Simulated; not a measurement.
**The g tensor of Sr2Cu(PO4)2, calculated**

Aim: the g tensor that the resonance of Sr2Cu(PO4)2 should show, with the hyperfine coupling at the magnetic ion. Measured values stand at the end.

Main program and level: unnamed code; DFT, PBE+U, plane-wave PAW, PAW set soft_2, collinear spin, scalar-relativistic.

Most raw output is cut from this account.

**1. Starting point**

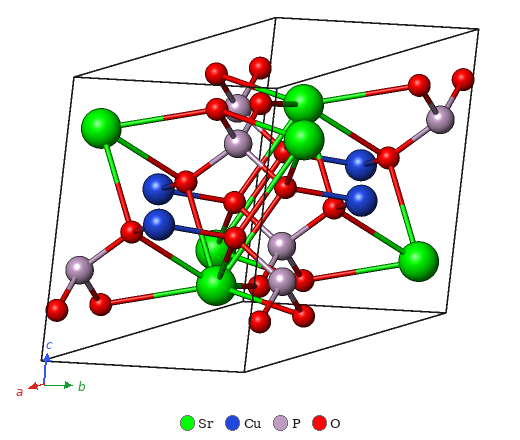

The starting structure, seen slightly off an axis (strontium green, copper blue, phosphorus pink, oxygen red). This picture shows the conventional cell, with its axes. Some periodic images of atoms are drawn too.

The structure is a relaxed one from the Materials Project, so its cell can be off by a few per cent.

The primitive cell that is run holds one Cu ion, whose images are parallel to it.

**2. The main run**

One collinear run gives the spin density, also at the nuclei; a second pass then couples the two spin channels by spin-orbit coupling for several directions of the moment, which gives orbital moments and direction energies. U = 5 eV on Cu is meant to offset the tendency of semilocal functionals to spread the spin.

Input file input.yaml:

```yaml
crystal:
  lattice:
    - [5.825732, -2.566447, 0.0]
    - [5.825732, 2.566447, 0.0]
    - [-1.8832, 0.0, 6.408491]
  atoms:
    - { symbol: Sr, position: [0.829432, 0.829432, 0.783301] }
    - { symbol: Sr, position: [0.170568, 0.170568, 0.216699] }
    - { symbol: Cu, position: [0.5, 0.5, 0.5], spin: 1.0 }
    - { symbol: P, position: [0.142493, 0.142493, 0.710128] }
    - { symbol: P, position: [0.857507, 0.857507, 0.289872] }
    - { symbol: O, position: [0.271297, 0.271297, 0.858457] }
    - { symbol: O, position: [0.950318, 0.950318, 0.167651] }
    - { symbol: O, position: [0.049682, 0.049682, 0.832349] }
    - { symbol: O, position: [0.728703, 0.728703, 0.141543] }
    - { symbol: O, position: [0.375852, 0.885596, 0.563504] }
    - { symbol: O, position: [0.114404, 0.624148, 0.436496] }
    - { symbol: O, position: [0.624148, 0.114404, 0.436496] }
    - { symbol: O, position: [0.885596, 0.375852, 0.563504] }
magnetization:
  spin_polarized: true
kpoints:
  mp_grid: { grid: [3, 3, 3] }
scf:
  lower_state_search: "off"
  occupations: { method: fermi_dirac, width: 0.01 }
hamiltonian:
  xc: pbe
  hubbard: [{ species: Cu, l: d, u_eff: 5 }]
output:
  efg:
    contact_densities: true
    quadrupole_moments_barn: { Sr: 0.305, Cu: -0.22, O: -0.02558 }
  forces: true
  eigenstates:
    nscf_kmesh: { grid: [3, 3, 3] }
    top_band: c90
    magnetocrystalline_anisotropy:
      directions: [[1, 0, 0], [0, 1, 0], [0, 0, 1], [1, 1, 0], [1, 0, 1], [0, 1, 1]]
# [... lines on directions and stored grids left out ...]
```

Command:

```bash
dft run input.yaml --threads 4 --pin off --max-ram 8192MiB --backend cpu --events-out ev --progress --plain --runs-dir out
```

Run time: 61 s. Hardware: 4 threads of Arm Neoverse V1, shared host; peak memory 1.1 GiB; 3.9 min of CPU time.

The cell carries 1.00 μB, S = 1/2 on each ion. Cu (atom 3) has 4 O at 1.96 Å round it and 0.66 μB in its sphere.

The spin-orbit pass, by direction of the magnetisation (its table summed over the atoms):

```csv
direction,energy (meV),orbital moment (μB),on atom 3 (μB)
[1 0 0],0.0000,0.0448,0.0467
[0 1 0],-0.0957,0.0335,0.0361
[0 0 1],0.5481,0.1041,0.1106
[1 1 0],-0.0479,0.0392,0.0414
[1 0 1],0.0327,0.0499,0.0517
[0 1 1],0.2258,0.0688,0.0733
```

With g(n) = 2.0023 + L(n)/S, L and S summed over the cell's ions (S = 1/2), fitted to a symmetric tensor and averaged over the point group, the principal values are:

```csv
g,axis x,axis y,axis z
2.0694,0.00,1.00,0.00
2.0742,0.94,0.00,0.34
2.2283,-0.34,0.00,0.94
```

For S = 1/2 there is no zero-field splitting, so the direction energies aren't used.

Contact couplings, A_iso = (4μ₀/3h) μB g_N μN ρ_s(0)/2S, with the ion's S:

```csv
atom,nucleus,atoms with this value,A_iso (MHz)
3,⁶³Cu,1,-276.8
10,¹⁷O,4,-43.3
4,³¹P,2,3.3
6,¹⁷O,2,-1.7
7,¹⁷O,2,0.7
1,⁸⁷Sr,2,0.6
```

The ion's own value rests on core polarisation and comes out too small in this program at this level.

**3. Levels and settings side by side**

No level is known beforehand to be right for these quantities, so the functional, U, numerical settings, the datasets and the positions are varied. All functionals run on PAW datasets made for PBE.

Times are on 4 threads of Arm Neoverse V1, shared host.

```csv
run,mesh,time,moment (μB),g₁,g₂,g₃,A_iso ⁶³Cu (MHz),A_iso ¹⁷O (MHz)
PBE+U Cu 5 eV,3×3×3,61 s,1.00,2.0694,2.0742,2.2283,-276.8,-43.3
PBE,3×3×3,60 s,1.00,2.0597,2.0646,2.2028,-296.6,-44.5
LDA,3×3×3,28 s,1.00,2.0628,2.0690,2.2264,-252.5,-43.3
PBE+U Cu 3 eV,3×3×3,62 s,1.00,2.0647,2.0696,2.2165,-283.4,-44.0
PBE+U Cu 7.5 eV,3×3×3,63 s,1.00,2.0782,2.0829,2.2494,-269.8,-41.7
"PBE+U Cu 5 eV, relaxed positions",3×3×3,60 s,1.00,2.0698,2.0746,2.2292,-276.6,-42.9
"PBE+U Cu 5 eV, coarser mesh",2×2×2,50 s,1.00,2.0695,2.0743,2.2288,-276.3,-42.6
"PBE+U Cu 5 eV, finer mesh",5×5×4,1.9 min,1.00,2.0694,2.0742,2.2284,-276.7,-43.4
"PBE+U Cu 5 eV, 50 % more empty bands",3×3×3,66 s,1.00,2.0691,2.0739,2.2276,-276.8,-43.3
"PBE+U Cu 5 eV, cutoff 750 eV",3×3×3,87 s,1.00,2.0694,2.0742,2.2282,-276.0,-43.3
"PBE+U Cu 5 eV, cutoff 350 eV",3×3×3,54 s,1.00,2.0691,2.0740,2.2275,-276.2,-43.2
"PBE+U Cu 5 eV, smearing 0.05 eV",3×3×3,60 s,1.00,2.0694,2.0742,2.2283,-276.8,-43.3
PBEsol+U Cu 5 eV,3×3×3,62 s,1.00,2.0708,2.0761,2.2393,-280.7,-43.1
"PBE+U Cu 5 eV, JTH datasets",3×3×3,1.7 min,1.00,2.0706,2.0740,2.2304,-272.8,-43.4
HSE06,2×2×2,60 s,1.00,-,-,-,-430.5,-47.9
```

**4. A run with a fault**

One setting is now spoilt on purpose, to see whether the program objects and how far the results move.

input.yaml: that of step 2 with these lines changed.

```diff
@@ -27,4 +27,3 @@
 hamiltonian:
-  xc: pbe
-  hubbard: [{ species: Cu, l: d, u_eff: 5 }]
+  xc: hse06
 output:
@@ -39,2 +38 @@
       directions: [[1, 0, 0], [0, 1, 0], [0, 0, 1], [1, 1, 0], [1, 0, 1], [0, 1, 1]]
-# [... lines on directions and stored grids left out ...]
```

The job ended after 0.03 s (4 threads; peak memory 0.032 GiB).

The program refused the input. The fault: the pass isn't served under hybrids. The fix: run the pass with a semilocal functional, with U if needed.

**5. Against experiment**

```csv
quantity,measured,calculated,run,agreement
mean of the principal g values,2.15 [1],2.124 (2.125 relaxed),PBE+U Cu 5 eV,82 % of the shift from 2.0023
```

[1] EPR powder spectra; “Study of one-dimensional nature of (Sr,Ba)2Cu(PO4)2 and BaCuP2O7 via 31P NMR” (2004; arxiv:cond-mat/0408530). In a concentrated magnet the measured line also shifts with demagnetisation and short-range order, most at low temperature and high field.

**6. Summary of results**

- spin: S = 1/2 on Cu (as for Cu²⁺ d⁹), 4 O at 1.96 Å
- g: 2.0694, 2.0742, 2.2283
- A_iso on Cu, atom 3: -276.8 MHz (⁶³Cu), unsettled: -430.5 to -252.5 over the runs
- A_iso on O, atom 10: -43.3 MHz (¹⁷O)
- A_iso on P, atom 4: 3.3 MHz (³¹P), unsettled: -1.0 to 4.5 over the runs
- A_iso on O, atom 6: -1.7 MHz (¹⁷O)

**Reading.** As a paramagnet of local spins, Sr2Cu(PO4)2 has S = 1/2 on each ion and g = 2.0694, 2.0742, 2.2283 (PBE+U Cu 5 eV); the run puts the contact coupling on Cu at -277 MHz. Against experiment the mean of the principal g values is off by -0.026. The shift is positive: in a shell more than half full the orbital moment adds to the spin. One large and two small shifts mark a hole in the d(x²−y²) orbital of a flat or pyramidal site. The mean g shift is +0.107 at U = 0 eV, +0.115 at U = 3 eV, +0.122 at U = 5 eV and +0.135 at U = 7.5 eV. The changes tried in mesh, the number of bands, cutoff and smearing move g by 0.0008 at most. Over the levels the principal g values move by up to 0.0465. Other datasets (JTH, at their own cutoff of 1380 eV) move it by 0.0021. The hybrid run has a coarser mesh, so its couplings may mix the effects of exchange and sampling. Relaxing the positions moves the mean g by +0.0005. Orbital moments are counted in the atomic spheres alone, and such calculations usually give late ions like this one too small a g shift. The contact coupling of a d ion comes from core polarisation, which the runs underestimate, at times by more than half, by the functional and perhaps by the program's treatment of the core; the orbital part of the hyperfine coupling isn't included. The parallel pattern is a device, not a claim about the crystal's order. In it the couplings also hold the fields sent by neighbouring ions, which cancel in part in other patterns, so they aren't those of a dilute ion.

Not shown: 1 run that ended in an error.

[Logs are printed without paths, hosts, clocks, repeated set-up lines and the standing remarks that a program may print on its own settings, such as how far it seeks lower states.]

[Hosts, paths, dates, database ids (printed as entryN), source tags and the programs' standing remarks are cut or masked in the printed files.]

[A later check with an all-electron program, on Mn²⁺ in one crystal, gave about the same coupling, so for Mn the shortfall against experiment is probably not the program's treatment of the core; other ions were not checked so.]
